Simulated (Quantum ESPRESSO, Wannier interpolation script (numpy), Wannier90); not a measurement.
# Strain and the Hall conductivities of TaC, part 2 of 2

Aim: follow the Hall conductivities of TaC as the cell is strained.

Quantum ESPRESSO and Wannier90; PBE, plane waves, spinors with spin–orbit coupling; Wannier interpolation.

So far. Step 6 (Interpolation on dense meshes): On the meshes from coarse to fine the spin Hall component z:xy at 300 K reads -252, -254 and -252 (hbar/e) S/cm. The last step changes it by under 1 %, so at the Fermi energy the sum has settled for this model. Step 7 (Self-consistent run, Quantum ESPRESSO): The run, held to time reversal, converged; its Fermi energy lies at 20.04 eV on this program's zero.

The database entry behind the starting cell differs from later determinations by our own check (0.1 to 0.3 % short, probably kX units), so it need not match the best structure at ambient conditions.

## Step 9: Interpolation on dense meshes

Level of this step: Wannier interpolation of PBE plane-wave DFT on spinors with spin-orbit coupling, PseudoDojo norm-conserving fully relativistic potentials; rigid bands, intrinsic parts (Wannier interpolation script (numpy)).

The same sums are made on Wannier90's model.

The input, berry.in:

```
seed = w
model = wannier90
reduce_mesh = true
fermi_energy = 20.03991
temperature = 300
threads = 4
electrons = 9
meshes = 25 25 25  55 55 55  80 80 80
outer_window = 4.98 60.46
frozen_window = 4.98 23.04
l_leaves_out = 2  # p shells of the metals
broadening = 0.2
```

Launch:

```
python berry.py berry.in
```

Output:

```text
Wannier interpolation of Berry-phase quantities

 bands 54, functions 26, k-points 125 (5 5 5), neighbours 12
 states in the outer window: 44 to 52; frozen: 10 to 18
 subspace: Omega_I = 20.1098 A^2 [...]; least singular value of the projections 3.61e-02; [...]; share on the trial orbitals 0.9730
 total spread 35.5266 A^2
   n      centre (A)                     spread (A^2)
   1    0.0000    0.0000    0.0000     2.1639
   2    0.0000    0.0000    0.0000     2.1639
   3    0.0000    0.0000    0.0000     2.3187
   4    0.0000    0.0000    0.0000     2.3187
   5    0.0000    0.0000    0.0000     2.3123
   6    0.0000    0.0000    0.0000     2.3123
[...]
sums are averaged over 32 operations of the point group (16 with time reversal)
 Fermi level of the model for 9 electrons at 300 K: 20.0326 eV (-7 meV from the typed one)
 model ready after 4 s

 anomalous Hall conductivity at the Fermi level (S/cm)
   mesh            T = 0: yz          zx          xy    |  T: yz          zx          xy       seconds   points summed
   25   25   25          0.0         0.0         0.0  |         0.0         0.0         0.0       4.4     15625
   55   55   55          0.0         0.0         0.0  |         0.0         0.0         0.0       4.4     15750
   80   80   80          0.0         0.0         0.0  |         0.0         0.0         0.0      11.9     43625
 mesh 25 25 25: spin Hall z:xy x:yz y:zx    -297.2    -217.3    -226.9; orbital    1918.6    2293.8    2204.8; Nernst   0.000   0.000   0.000
 mesh 55 55 55: spin Hall z:xy x:yz y:zx    -301.1    -215.2    -218.7; orbital    1921.7    2297.5    2201.2; Nernst   0.000   0.000   0.000
 mesh 80 80 80: spin Hall z:xy x:yz y:zx    -303.8    -216.9    -224.2; orbital    1920.0    2296.8    2204.8; Nernst   0.000   0.000   0.000
 largest part removed by the averaging on the shifted mesh 25 25 25 (noise of model and mesh): ahc 0, shc 10, ohc 73

 at the Fermi level, T = 300 K: states below 9.001, density of states 0.635 /eV a cell
[...]
plasma energies xx yy zz (eV):    7.979    7.979    8.498
[...]
spin Hall conductivity ((hbar/e) S/cm); rows current, columns field
   x         0.0        0.0        0.0
             0.0        0.0     -216.9
             0.0      224.2        0.0
   y         0.0        0.0      216.9
             0.0        0.0        0.0
          -224.2        0.0        0.0
   z         0.0     -303.8        0.0
           303.8        0.0        0.0
             0.0        0.0        0.0
 orbital (atom-centred) Hall conductivity ((hbar/e) S/cm); rows current, columns field
   x         0.0        0.0        0.0
             0.0        0.0     2296.8
             0.0    -2204.8        0.0
   y         0.0        0.0    -2296.8
             0.0        0.0        0.0
          2204.8        0.0        0.0
   z         0.0     1920.0        0.0
         -1920.0        0.0        0.0
             0.0        0.0        0.0
[...]
done after 25 s
```

It took 25 s on 4 threads of Arm Neoverse V2, shared host; peak memory 0.38 GiB.

The model follows the run's bands within 1.5 eV of the Fermi energy to 27 meV r.m.s. and 101 meV at worst, inside the 50 and 400 meV that were set as limits.

On the meshes from coarse to fine the spin Hall component z:xy at 300 K reads -297, -301 and -304 (hbar/e) S/cm. The last step changes it by under 1 %, so at the Fermi energy the sum has settled for this model.

## Step 10: The other members

The remaining members follow the same steps, on meshes that follow the cell. Their meshes and the values on the three meshes of the zone sum are listed; a run whose values don't stand shows the reason.

```csv
run,SCF mesh,Wannier mesh,finest sum,spin Hall value on the three meshes
axial strain -0.030,8×8×8,5×5×5,80×80×80,"-281, -285, -289"
axial strain -0.020,8×8×8,5×5×5,80×80×80,"-266, -272, -276"
axial strain -0.010,8×8×8,5×5×5,80×80×80,"-252, -264, -266"
axial strain +0.010,8×8×8,5×5×5,80×80×80,"-233, -238, -238"
axial strain +0.020,8×8×8,5×5×5,80×80×80,"-223, -222, -223"
axial strain +0.030,8×8×8,5×5×5,80×80×80,"-215, -212, -213"
axial strain +0.040,8×8×8,5×5×5,80×80×80,"-212, -205, -209"
```

## Step 11: The runs together

```csv
run,spin Hall conductivity ((hbar/e) S/cm),"miss along the path near the Fermi energy, r.m.s. (eV)"
unstrained,-252,0.0277
axial strain -0.040,-304,0.0266
axial strain -0.030,-289,0.0285
axial strain -0.020,-276,0.0282
axial strain -0.010,-266,0.0291
axial strain +0.010,-238,0.0255
axial strain +0.020,-223,0.0247
axial strain +0.030,-213,0.0238
axial strain +0.040,-209,0.0231
```

The runs together, line z:xy. Spin Hall conductivity, z:xy against shift of the Fermi energy, zero at the neutral filling; values in (hbar/e) S/cm:

```csv
shift of the Fermi energy (eV),unstrained,axial strain -0.040,axial strain -0.030,axial strain -0.020,axial strain -0.010,axial strain +0.010
-1.50,-436,-235,-269,-306,-354,-515
-1.25,-319,-209,-236,-267,-297,-333
-1.00,-265,-238,-278,-280,-274,-256
-0.75,-354,-519,-485,-436,-403,-299
-0.50,-273,-388,-350,-313,-291,-251
-0.25,-255,-333,-306,-283,-270,-237
0.00,-252,-304,-289,-276,-266,-238
0.25,-261,-299,-290,-281,-274,-252
0.50,-284,-280,-306,-299,-291,-278
0.75,-318,-354,-324,-308,-298,-313
1.00,-376,-413,-395,-374,-374,-361
1.25,-386,-347,-396,-396,-387,-363
1.50,-360,-277,-251,-256,-337,-416
```

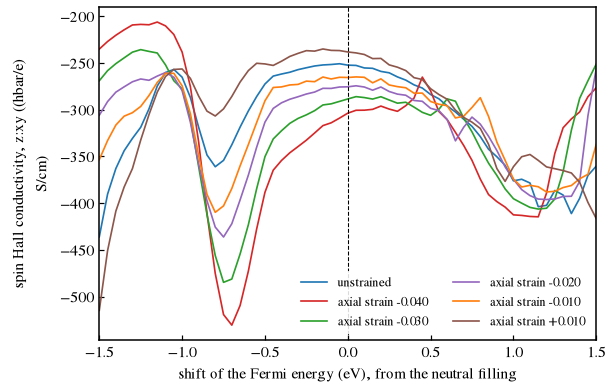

Spin Hall conductivity, z:xy, plotted against shift of the Fermi energy.

The three components z:xy, x:yz and y:zx, in (ħ/e) S/cm:

```csv
run,z:xy,x:yz,y:zx
unstrained,-252,-252,-252
axial strain -0.040,-304,-217,-224
axial strain -0.030,-289,-225,-230
axial strain -0.020,-276,-234,-237
axial strain -0.010,-266,-245,-245
axial strain +0.010,-238,-260,-260
axial strain +0.020,-223,-263,-262
axial strain +0.030,-213,-271,-268
axial strain +0.040,-209,-280,-272
```

## Step 12: A law for the trend

If no state crosses the Fermi energy abruptly, the value should move smoothly with the strain ε, and a parabola σ = c0 + c1 ε + c2 ε² should hold the slope and its change. Runs flagged as in doubt, or whose last mesh step exceeds 10 %, are not used. The run “axial strain -0.030” is left out of the fit.

```csv
ε,computed ((hbar/e) S/cm),fit,residual
-0.040,-304,-305,1
-0.020,-276,-276,0
-0.010,-266,-263,-3
0.000,-252,-250,-2
0.010,-238,-238,0
0.020,-223,-227,4
0.030,-213,-216,3
0.040,-209,-206,-3
```

Least squares gives c0 = -250.3, c1 = 1244 and c2 = -3116 (hbar/e) S/cm, with an r.m.s. residual of 2.4. At ε = -0.030 the fit gives (-250.3) + (1244) × (-0.030) + (-3116) × (-0.030)² = -290, and the run left out has -289.

## Step 13: What came out

```
spin Hall conductivity z:xy, unstrained          : -252 (hbar/e) S/cm
spin Hall conductivity z:xy, axial strain -0.040 : -304 (hbar/e) S/cm
spin Hall conductivity z:xy, axial strain -0.030 : -289 (hbar/e) S/cm
spin Hall conductivity z:xy, axial strain -0.020 : -276 (hbar/e) S/cm
spin Hall conductivity z:xy, axial strain -0.010 : -266 (hbar/e) S/cm
spin Hall conductivity z:xy, axial strain +0.010 : -238 (hbar/e) S/cm
spin Hall conductivity z:xy, axial strain +0.020 : -223 (hbar/e) S/cm
spin Hall conductivity z:xy, axial strain +0.030 : -213 (hbar/e) S/cm
spin Hall conductivity z:xy, axial strain +0.040 : -209 (hbar/e) S/cm
```

**Reading.** The component that moves most, z:xy, spans -304 to -209 (ħ/e) S/cm over the 9 runs whose values stand. Atoms moved with the cell and were not relaxed. The fit misses the run left out by 1 (hbar/e) S/cm, against a spread of 95 over the series. All runs share the errors of the recipe, which such a test can't show. Axial strain changes the main axis by the stated share at fixed volume. Only the intrinsic part is computed; wherever there are carriers, scattering adds side-jump and skew parts of either sign.

[Logs and program files are shortened in this print: banners, set-up blocks, solver, clock and traceback lines can be left out without a mark of their own.]

[Logs are printed without paths, hosts, clocks, repeated set-up lines and the standing remarks that a program may print on its own settings, such as how far it seeks lower states.]

[Hosts, paths, dates, database ids (printed as entryN), source tags and the programs' standing remarks are cut or masked in the printed files.]

[Where a cell is said to come from a database of computed structures, the database is the Materials Project.]

[Lattice constants of own cells that a recipe calls measured were typed without a cited source.]

[This study's Quantum ESPRESSO runs used version 7.5.]
